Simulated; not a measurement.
**Polarisability and absorbance of two-dimensional TiSeS (model structure)**

Wanted: the polarisability per area and the absorbance of a TiSeS (model structure) sheet. The cell was made here by substitution or stacking, whether or not such a phase is known.

Main program and level: unnamed code; DFT, PBE, plane-wave PAW, default files, scalar-relativistic, independent-particle optical response without local fields.

## (1) The structure

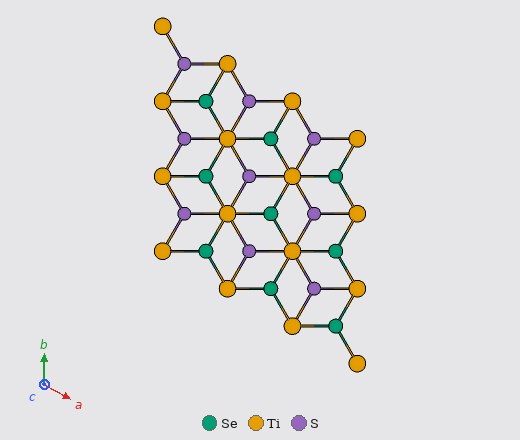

The cell as given, from above (selenium teal, titanium orange, sulfur purple). 3×3×1 cells are drawn. Some periodic images of atoms are drawn too.

The cell holds 3 atoms: 1 Se, 1 Ti and 1 S. Cell: a = 3.536 Å, b = 3.536 Å, c = 29.703 Å, α = 90.0°, β = 90.0°, γ = 120.0°. The S of the upper face replaced by Se in a single layer of TiS2. Vacuum lies along c. The height across the vacuum is the one that the program set for its solve, not the one typed.

## (2) Relaxation

The structure was built or cut out here, so it is relaxed before any spectrum is computed.

This step: DFT, PBE, plane-wave PAW, default files, scalar-relativistic, relaxation.

Contents of input.yaml:

```yaml
crystal:
  lattice:
    - [3.53649189, 0.0, 0.0]
    - [-1.76824595, 3.06269182, 0.0]
    - [0.0, 0.0, 18.8475]
  atoms:
    - { symbol: Se, position: [0.66666667, 0.33333333, 0.57829673] }
    - { symbol: Ti, position: [0.0, 0.0, 0.5] }
    - { symbol: S, position: [0.33333333, 0.66666667, 0.42170327] }
  periodic: [true, true, false]
kpoints:
  mp_grid: { grid: [9, 9, 1] }
scf:
  occupations: { method: fermi_dirac, width: 0.05 }
hamiltonian:
  xc: pbe
  pseudopotentials: { kind: paw }
output:
  forces: true
  stress: true
relax:
  f_tol: 0.02
  max_steps: 50
  cell: {}
```

Started as:

```sh
$ dft run input.yaml --threads 4 --pin off --max-ram 8192MiB --backend cpu --events-out ev --progress --plain --runs-dir out
```

Numbers of over 12 decimals in the logs are rounded to 6 here.

What it wrote:

```text
Warning: crystal.periodic: the lattice vector that does not repeat stood 0.000° off the slab's normal, 18.848 Å along it as the deck builds it. The run solves the slab on a vector along the normal, 29.703 Å long, with every atom where it was (on the deck's vector they left 15.90 Å outside them, and the widest stretch free of ions among them is 1.48 Å). A fractional position that the run reports is one of the run's ce [...]
crystal.periodic: the lattice vector that does not repeat stood 0.000° off the slab's normal, 18.848 Å along it as the deck builds it. The run solves the slab on a vector along the normal, 29.703 Å long, with every atom where it was (on the deck's vector they left 15.90 Å outside them, and the widest stretch free of ions among them is 1.48 Å). A fractional position that the run reports is one of the run's cell, which [...]
Engine: dft, x86_64-unknown-linux-gnu
Pseudopotentials: kind: paw
Pseudopotential: Se, paw, valence charge 16, recommended cutoff 420 eV (normal), Se.paw
Pseudopotential: Ti, paw, valence charge 12, recommended cutoff 420 eV (normal), Ti.paw
Pseudopotential: S, paw, valence charge 6, recommended cutoff 420 eV (normal), S.paw
Functional definition: PBE
  parameter kappa = 0.804
  parameter beta = 0.066725
  exchange = pbe_x(kappa = kappa, mu = beta*pi^2/3)
  correlation = pbe_c(beta = beta)
Crystal: 3 atoms, lattice volume = 321.716 Å³
Basis set: ecut = 420 eV, 6249 PW (Γ), exchange–correlation on 48×48×400 points (8 copies of the dense FFT grid, shifted against one another)
Bands: 21, of which v1, the nominal top of the filled ones, is band 17 counted from 1 (16 counted from 0)
Symmetry: 6 space group operations
Space group: P3m1 (ITA 156), of the structure as read, at distance tolerance 6.9e-5 Å
k-points: 12 of 81 (time reversal used)
Non-local potential: Se, projectors of the file, l = 0: 2, l = 1: 2, l = 2: 3, l = 3: 1
Non-local potential: Ti, projectors of the file, l = 0: 3, l = 1: 2, l = 2: 3, l = 3: 1
Non-local potential: S, projectors of the file, l = 0: 2, l = 1: 2, l = 2: 2
PAW form: soft (Blöchl's): semilocal exchange-correlation on the pseudo side does not see the compensation charge
PAW one-centre angular grid: Se, 590 points (default); XC on 64 Gauss nodes
PAW one-centre angular grid: Ti, 590 points (default); XC on 64 Gauss nodes
PAW one-centre angular grid: S, 110 points (default); XC on 64 Gauss nodes
Initial density: superposition of atomic densities (neutral atoms: chi_scale 0, normalization atom), corrected by the library's trained network
Initial wavefunctions: pseudopotential atomic-orbital guess
Functional: x = pbe(κ = 0.804, μ = 0.219515), c = pbe(β = 0.066725)
SCF iter   1: F=—  HF=-8874.318931 eV  |F-HF|=—  |Δ(HF+E_count)|=         —  Δρ=1.36e-3  dr2=5.01e-2  ethr=1.77e-3  ⟨swp⟩=10.8  Hψ=1643  notcnv=0
preconditioner: auto → LDOS  [insulator: Δε(μ)=0.532 eV  Ē_g=6.621 eV  σ=0.050 eV  W_gap=0.75  n_scr=16 (ndim 8)  ℏωp=8.3 eV  f_vac=0.774  D(μ)=0.78/eV (n_scr^D=6)  ε∞_Penn≈2.6  β→1.0]
SCF iter   2: F=—  HF=-8874.326065 eV  |F-HF|=—  |Δ(HF+E_count)|=   7.13e-3  Δρ=1.98e-3  dr2=1.25e-1  ethr=1.47e-4  ⟨swp⟩=3.6  Hψ=559  notcnv=0
SCF iter   3: F=—  HF=-8874.315321 eV  |F-HF|=—  |Δ(HF+E_count)|=   1.07e-2  Δρ=2.73e-4  dr2=7.57e-4  ethr=1.47e-4  ⟨swp⟩=2.3  Hψ=357  notcnv=0
SCF iter   4: F=—  HF=-8874.315249 eV  |F-HF|=—  |Δ(HF+E_count)|=   7.21e-5  Δρ=1.89e-4  dr2=2.57e-4  ethr=2.23e-6  ⟨swp⟩=3.1  Hψ=427  notcnv=0
SCF iter   5: F=—  HF=-8874.315232 eV  |F-HF|=—  |Δ(HF+E_count)|=   1.66e-5  Δρ=4.18e-5  dr2=1.11e-5  ethr=7.57e-7  ⟨swp⟩=2.8  Hψ=360  notcnv=0
SCF iter   6: F=—  HF=-8874.315168 eV  |F-HF|=—  |Δ(HF+E_count)|=   6.47e-5  Δρ=8.76e-6  dr2=4.29e-7  ethr=3.26e-8  ⟨swp⟩=3.0  Hψ=460  notcnv=0
SCF iter   7: F=-8874.315168 eV  HF=-8874.315168 eV  |F-HF|=1.05e-7  |Δ(HF+E_count)|=   2.98e-7  Δρ=3.92e-6  dr2=5.20e-8  ethr=2.94e-10  ⟨swp⟩=7.4  Hψ=1165  notcnv=0
SCF 1 converged in 7 iterations: F = -8874.315168 eV  dr2 = 5.20e-8
  greatest PAW one-centre occupation: 1.000 electrons in one spin orbital (limit 2), on the Se atom at site 0 (counted from 0), in its partial waves of l = 2
relax step   1: F+E_penalty+E_count = -8874.31516821 eV  Δ(F+E_penalty+E_count) = +0.000e0 eV  max|allowed force component| = 1.764e0 eV/Å  Δτ_max = 0.0000 Å  P = -1.568 N/m  Ω = 321.716 Å³  fix = [c, alpha, beta]  reactions: c -0.000 N/m  (7 SCF iters, dr2 threshold 1.00e-7 eV, accepted)
Crystal: 3 atoms, lattice volume = 313.788 Å³
Basis set: ecut = 420 eV, 6105 PW (Γ), exchange–correlation on 48×48×400 points (8 copies of the dense FFT grid, shifted against one another)
Initial density: handed on by an earlier stage of this run
Initial wavefunctions: those handed on with the density
iter 1 solved again at ethr=3.00e-4 eV; its pass at ethr=3.10e-3 eV (dr2=1.02e-1 eV) is discarded
SCF iter   1: F=—  HF=-8874.477390 eV  |F-HF|=—  |Δ(HF+E_count)|=         —  Δρ=4.16e-3  dr2=1.02e-1  ethr=3.00e-4  ⟨swp⟩=1.9  Hψ=2064  notcnv=0
preconditioner: auto → LDOS  [insulator: Δε(μ)=0.411 eV  Ē_g=6.730 eV  σ=0.050 eV  W_gap=0.71  n_scr=16 (ndim 8)  ℏωp=8.4 eV  f_vac=0.773  D(μ)=0.74/eV (n_scr^D=6)  ε∞_Penn≈2.6  β→1.0]
SCF iter   2: F=—  HF=-8874.481104 eV  |F-HF|=—  |Δ(HF+E_count)|=   3.71e-3  Δρ=2.12e-3  dr2=1.28e-1  ethr=3.00e-4  ⟨swp⟩=3.5  Hψ=495  notcnv=0
SCF iter   3: F=—  HF=-8874.468723 eV  |F-HF|=—  |Δ(HF+E_count)|=   1.24e-2  Δρ=1.23e-3  dr2=2.86e-2  ethr=3.00e-4  ⟨swp⟩=2.9  Hψ=420  notcnv=0
SCF iter   4: F=—  HF=-8874.466339 eV  |F-HF|=—  |Δ(HF+E_count)|=   2.38e-3  Δρ=3.83e-4  dr2=6.00e-4  ethr=8.42e-5  ⟨swp⟩=2.5  Hψ=419  notcnv=0
SCF iter   5: F=—  HF=-8874.466364 eV  |F-HF|=—  |Δ(HF+E_count)|=   2.54e-5  Δρ=1.03e-4  dr2=2.81e-5  ethr=1.76e-6  ⟨swp⟩=2.6  Hψ=397  notcnv=0
SCF iter   6: F=—  HF=-8874.466365 eV  |F-HF|=—  |Δ(HF+E_count)|=   8.21e-7  Δρ=3.42e-5  dr2=3.69e-6  ethr=8.28e-8  ⟨swp⟩=3.4  Hψ=537  notcnv=0
SCF iter   7: F=-8874.466370 eV  HF=-8874.466369 eV  |F-HF|=6.67e-7  |Δ(HF+E_count)|=   3.77e-6  Δρ=8.92e-6  dr2=1.96e-7  ethr=8.82e-10  ⟨swp⟩=5.3  Hψ=1327  notcnv=0
SCF 2 converged in 7 iterations: F = -8874.466370 eV  dr2 = 1.96e-7
relax step   2: F+E_penalty+E_count = -8874.46636962 eV  Δ(F+E_penalty+E_count) = -1.512e-1 eV  max|allowed force component| = 1.606e-1 eV/Å  Δτ_max = 0.0888 Å  P = -0.663 N/m  Ω = 313.788 Å³  energy of the carried Pulay correction = +9.730e-5 eV  fix = [c, alpha, beta]  reactions: c -0.000 N/m  (7 SCF iters, dr2 threshold 3.00e-7 eV, accepted)
Crystal: 3 atoms, lattice volume = 310.430 Å³
Basis set: ecut = 420 eV, 6045 PW (Γ), exchange–correlation on 48×48×400 points (8 copies of the dense FFT grid, shifted against one another)
iter 1 solved again at ethr=2.49e-5 eV; its pass at ethr=3.10e-3 eV (dr2=8.45e-3 eV) is discarded
SCF iter   1: F=—  HF=-8874.470362 eV  |F-HF|=—  |Δ(HF+E_count)|=         —  Δρ=1.00e-3  dr2=8.14e-3  ethr=2.49e-5  ⟨swp⟩=2.2  Hψ=1777  notcnv=0
preconditioner: auto → LDOS  [insulator: Δε(μ)=0.365 eV  Ē_g=6.815 eV  σ=0.050 eV  W_gap=0.70  n_scr=16 (ndim 8)  ℏωp=8.4 eV  f_vac=0.773  D(μ)=0.73/eV (n_scr^D=6)  ε∞_Penn≈2.5  β→1.0]
SCF iter   2: F=—  HF=-8874.473171 eV  |F-HF|=—  |Δ(HF+E_count)|=   2.81e-3  Δρ=1.88e-3  dr2=3.74e-2  ethr=2.39e-5  ⟨swp⟩=2.6  Hψ=467  notcnv=0  recentre
SCF iter   3: F=—  HF=-8874.469578 eV  |F-HF|=—  |Δ(HF+E_count)|=   3.59e-3  Δρ=5.10e-4  dr2=2.78e-3  ethr=2.39e-5  ⟨swp⟩=2.9  Hψ=428  notcnv=0
SCF iter   4: F=—  HF=-8874.469322 eV  |F-HF|=—  |Δ(HF+E_count)|=   2.56e-4  Δρ=9.05e-5  dr2=1.74e-5  ethr=8.18e-6  ⟨swp⟩=2.3  Hψ=339  notcnv=0
SCF iter   5: F=—  HF=-8874.469318 eV  |F-HF|=—  |Δ(HF+E_count)|=   3.61e-6  Δρ=2.18e-5  dr2=2.64e-6  ethr=5.12e-8  ⟨swp⟩=3.2  Hψ=489  notcnv=0
SCF iter   6: F=-8874.469320 eV  HF=-8874.469319 eV  |F-HF|=4.07e-7  |Δ(HF+E_count)|=   1.17e-6  Δρ=6.91e-6  dr2=9.32e-8  ethr=8.82e-10  ⟨swp⟩=5.6  Hψ=1288  notcnv=0
SCF 3 converged in 6 iterations: F = -8874.469320 eV  dr2 = 9.32e-8
relax step   3: F+E_penalty+E_count = -8874.46931976 eV  Δ(F+E_penalty+E_count) = -2.950e-3 eV  max|allowed force component| = 7.578e-2 eV/Å  Δτ_max = 0.0101 Å  P = +0.106 N/m  Ω = 310.430 Å³  energy of the carried Pulay correction = +1.392e-4 eV  fix = [c, alpha, beta]  reactions: c +0.000 N/m  (6 SCF iters, dr2 threshold 3.00e-7 eV, accepted)
[...]
relax step   4: F+E_penalty+E_count = -8874.46960339 eV  Δ(F+E_penalty+E_count) = -2.836e-4 eV  max|allowed force component| = 2.343e-2 eV/Å  Δτ_max = 0.0072 Å  P = -0.015 N/m  Ω = 310.271 Å³  energy of the carried Pulay correction = +1.412e-4 eV  fix = [c, alpha, beta]  reactions: c -0.000 N/m  (6 SCF iters, dr2 threshold 3.00e-7 eV, accepted)
[...]
relax step   5: F+E_penalty+E_count = -8874.46963702 eV  Δ(F+E_penalty+E_count) = -3.362e-5 eV  max|allowed force component| = 5.824e-4 eV/Å  Δτ_max = 0.0021 Å  P = +0.005 N/m  Ω = 310.370 Å³  energy of the carried Pulay correction = +1.400e-4 eV  fix = [c, alpha, beta]  reactions: c +0.000 N/m  (5 SCF iters, dr2 threshold 3.43e-8 eV, accepted)
Initial wavefunctions: pseudopotential atomic-orbital guess (no wavefunctions were taken with the density)
iter 1 solved again at ethr=1.23e-6 eV; its pass at ethr=3.10e-3 eV (dr2=4.18e-4 eV) is discarded
SCF iter   1: F=—  HF=-8874.469498 eV  |F-HF|=—  |Δ(HF+E_count)|=         —  Δρ=1.21e-5  dr2=6.94e-8  ethr=1.23e-6  ⟨swp⟩=4.8  Hψ=2536  notcnv=0
eigensolver tolerance schedule: the retry pair's looser diagonalisation over-reported the residual by 6021.63 of it (diagonalisation noise at an unbounded share of the residual, at the tolerance the schedule requests for it); recorded, not acted on — ethr = c·dr2/N_el stays at c = 1.0e-1
preconditioner: auto → LDOS  [insulator: Δε(μ)=0.361 eV  Ē_g=6.825 eV  σ=0.050 eV  W_gap=0.70  n_scr=16 (ndim 8)  ℏωp=8.4 eV  f_vac=0.773  D(μ)=0.73/eV (n_scr^D=6)  ε∞_Penn≈2.5  β→1.0]
SCF iter   2: F=—  HF=-8874.469479 eV  |F-HF|=—  |Δ(HF+E_count)|=   1.89e-5  Δρ=3.46e-6  dr2=1.41e-7  ethr=2.04e-10  ⟨swp⟩=5.1  Hψ=853  notcnv=0
SCF iter   3: F=—  HF=-8874.469479 eV  |F-HF|=—  |Δ(HF+E_count)|=   3.45e-8  Δρ=3.19e-6  dr2=2.06e-7  ethr=2.04e-10  ⟨swp⟩=2.5  Hψ=473  notcnv=0
SCF iter   4: F=—  HF=-8874.469479 eV  |F-HF|=—  |Δ(HF+E_count)|=   1.19e-8  Δρ=9.74e-7  dr2=5.06e-9  ethr=2.04e-10  ⟨swp⟩=2.8  Hψ=361  notcnv=0
SCF iter   5: F=—  HF=-8874.469479 eV  |F-HF|=—  |Δ(HF+E_count)|=  7.64e-10  Δρ=3.05e-7  dr2=7.10e-10  ethr=1.49e-11  ⟨swp⟩=3.8  Hψ=580  notcnv=0
SCF iter   6: F=—  HF=-8874.469479 eV  |F-HF|=—  |Δ(HF+E_count)|=  1.36e-10  Δρ=9.36e-8  dr2=2.41e-11  ethr=2.09e-12  ⟨swp⟩=2.8  Hψ=481  notcnv=0
SCF iter   7: F=-8874.469479 eV  HF=-8874.469479 eV  |F-HF|=3.27e-11  |Δ(HF+E_count)|=  1.36e-10  Δρ=1.59e-8  dr2=8.43e-13  ethr=1.00e-12  ⟨swp⟩=9.1  Hψ=1430  notcnv=0
SCF 6 converged in 7 iterations: F = -8874.469479 eV  dr2 = 8.43e-13
relax step   6: F+E_penalty+E_count = -8874.46947913 eV  Δ(F+E_penalty+E_count) = +1.579e-4 eV  max|allowed force component| = 5.758e-4 eV/Å  Δτ_max = 0.0000 Å  P = +0.007 N/m  Ω = 310.370 Å³  fix = [c, alpha, beta]  reactions: c +0.000 N/m  stress off target by 6.74e-3 N/m on what of the cell is left free  SCF on the basis re-selected at this cell (its energy is not comparable with the rows above)  (7 SCF iters)
basis re-selected at this cell: Δ(F+E_penalty+E_count) = +1.579e-4 eV, ΔP = +0.002 N/m vs the last step (what re-selecting the basis moved, of the pressure what is left beyond the Pulay correction that the steps carried, after the strain that the cell walked since its last selection, with what the two solves' SCF thresholds leave and, on support functions, any second-order correction that the steps lacked; it is no m [...]
SCF converged after 7 iterations
Free energy (F): -8874.469479 eV
Harris-Foulkes:  -8874.469479 eV  (|F-HF|=3.27e-11)
Internal energy: -8874.463637 eV  (E = F + TS)
E sigma→0 (E₀):  -8874.466558 eV
Entropy (-TS):   -0.005843 eV (-1.948 meV/atom)
Fermi energy:    -5.455744 eV
--- Per-component energies (eV) ---
  E_band       = -1059.701338
  E_kinetic    = 496.634471
  E_local      = -63622.767569  (includes V_loc(G=0)·N_el)
  E_nonlocal   = -561.125210
  E_hartree    = 31445.269576
  E_xc         = -299.310357
  E_vxc        = -308.179652  (∫ρ·V_xc dr)
  E_paw        = -3557.928592  (= ΣΔE_a)
  E_vpaw       = 45.197918  (= ΣTr[D̂ρ^β])
  E_aug_tail   = -0.000482  (compensation charges beyond the density's cutoff)
  E_ewald      = 27224.764528
  E_smearing   = -0.005843  (= −TS)
  E_closure    = 0.000000  (closes the sum)
  Σ components = -8874.469479   (vs F -8874.469479, Δ=0.00e0)
--- Forces (eV/Å), atoms counted from 1 ---
  atom   1  Se     0.00000000     0.00000000     0.00037289
  atom   2  Ti    -0.00000000    -0.00000000    -0.00057555
  atom   3  S     -0.00000000    -0.00000000     0.00020329
  max |Σ_I F_I| component: 6.27e-7 eV/Å
--- 2D stress c σ (N/m, compression-positive) ---
        0.006737      -0.000000       0.000000
       -0.000000       0.006737       0.000000
        0.000000       0.000000       0.000000
  P = ½ c Tr σ = 0.0067 N/m
--- Relaxed structure (5 steps of the walk, 5 accepted, 1 SCFs on fresh bases) ---
  F+E_penalty+E_count = -8874.46947913 eV   max|allowed force component| = 5.758e-4 eV/Å   (the final SCF, on the basis selected at the relaxed cell)
  cell:  # Å, volume = 310.3698 Å³
    - [3.473568, 2.8353882124820482e-9, 0]
    - [-1.736784, 3.008198, 0]
    - [0, 0, 29.702790]
  atoms:
    - { symbol: Se, position: [0.666667, 0.333333, 0.368824] }
    - { symbol: Ti, position: [-1.585065486672836e-18, -1.5545721647881582e-19, 0.314035] }
    - { symbol: S, position: [0.333333, 0.666667, 0.268945] }
```

The job ended after 4.2 s (4 threads of AMD EPYC 9R45, shared host; peak memory 0.7 GiB; 15 s of CPU time).

With the open boundary the program solves in a cell lengthened to 29.7 Å along the normal; volumes below are of that cell.

The steps of the relaxation:

| step | energy less that of the first step (eV) | largest force component (eV/Å) | volume (Å³) |
| --- | --- | --- | --- |
| 1 | 0.0000 | 1.7636 | 321.72 |
| 2 | -0.1512 | 0.1606 | 313.79 |
| 3 | -0.1542 | 0.0758 | 310.43 |
| 4 | -0.1544 | 0.0234 | 310.27 |
| 5 | -0.1545 | 0.0006 | 310.37 |
| 6* | -0.1543 | 0.0006 | 310.37 |

Relaxation steps marked * repeat the geometry before them on a plane-wave basis chosen anew for their cell, so energy and pressure can jump there.

Forces are held to the 6 operations that the run works with; a distortion that breaks them can't arise in this run.

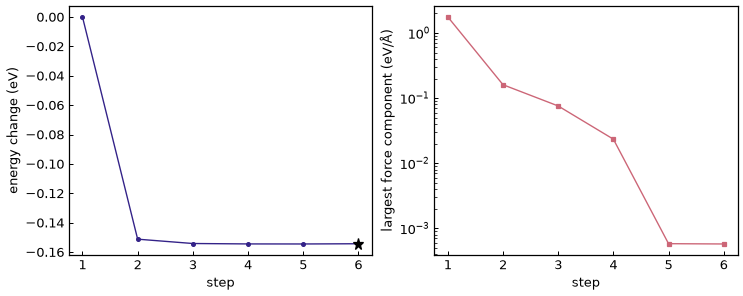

Energy and largest force along the relaxation. Stars mark steps on a basis chosen anew.

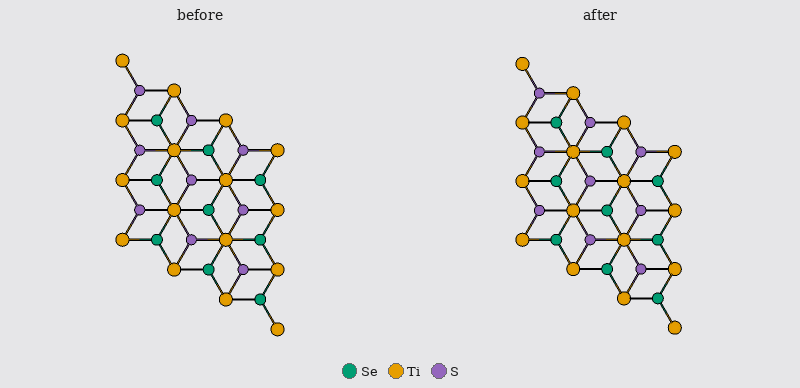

Before and after, at one scale.

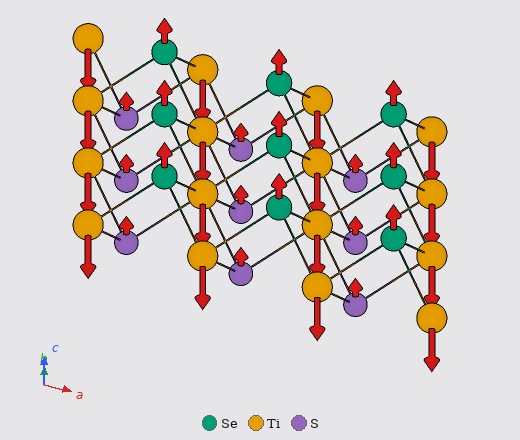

Displacements in the relaxation, exaggerated, measured against the changing cell; the longest in the cell stands for 0.10 Å. 3×3×1 cells are drawn. Some periodic images of atoms are drawn too.

| cell as run | before | after | change |
| --- | --- | --- | --- |
| a (Å) | 3.536 | 3.474 | -1.8 % |
| b (Å) | 3.536 | 3.474 | -1.8 % |

The atoms that moved most (Å, along periodic axes as changes of fractional coordinates times the final cell, across vacuum about the mean position):

| atom | dx | dy | dz | length |
| --- | --- | --- | --- | --- |
| Ti2 | 0.000 | 0.000 | -0.096 | 0.096 |
| Se1 | 0.000 | 0.000 | 0.056 | 0.056 |
| S3 | 0.000 | 0.000 | 0.040 | 0.040 |

Final coordinates:

```xyz
3
Lattice="3.4736 0.0000 0.0000 -1.7368 3.0082 0.0000 0.0000 0.0000 29.7028" Properties=species:S:1:pos:R:3
Se    1.7368    1.0027   10.9551
Ti    0.0000    0.0000    9.3277
S     0.0000    2.0055    7.9884
```

The relaxation ends with a largest force component of 5.8e-4 eV/Å.

[end of part 1 of 2]

[Logs are printed without paths, hosts, clocks, repeated set-up lines and the standing remarks that a program may print on its own settings, such as how far it seeks lower states.]

[Hosts, paths, dates, database ids (printed as entryN), source tags and the programs' standing remarks are cut or masked in the printed files.]
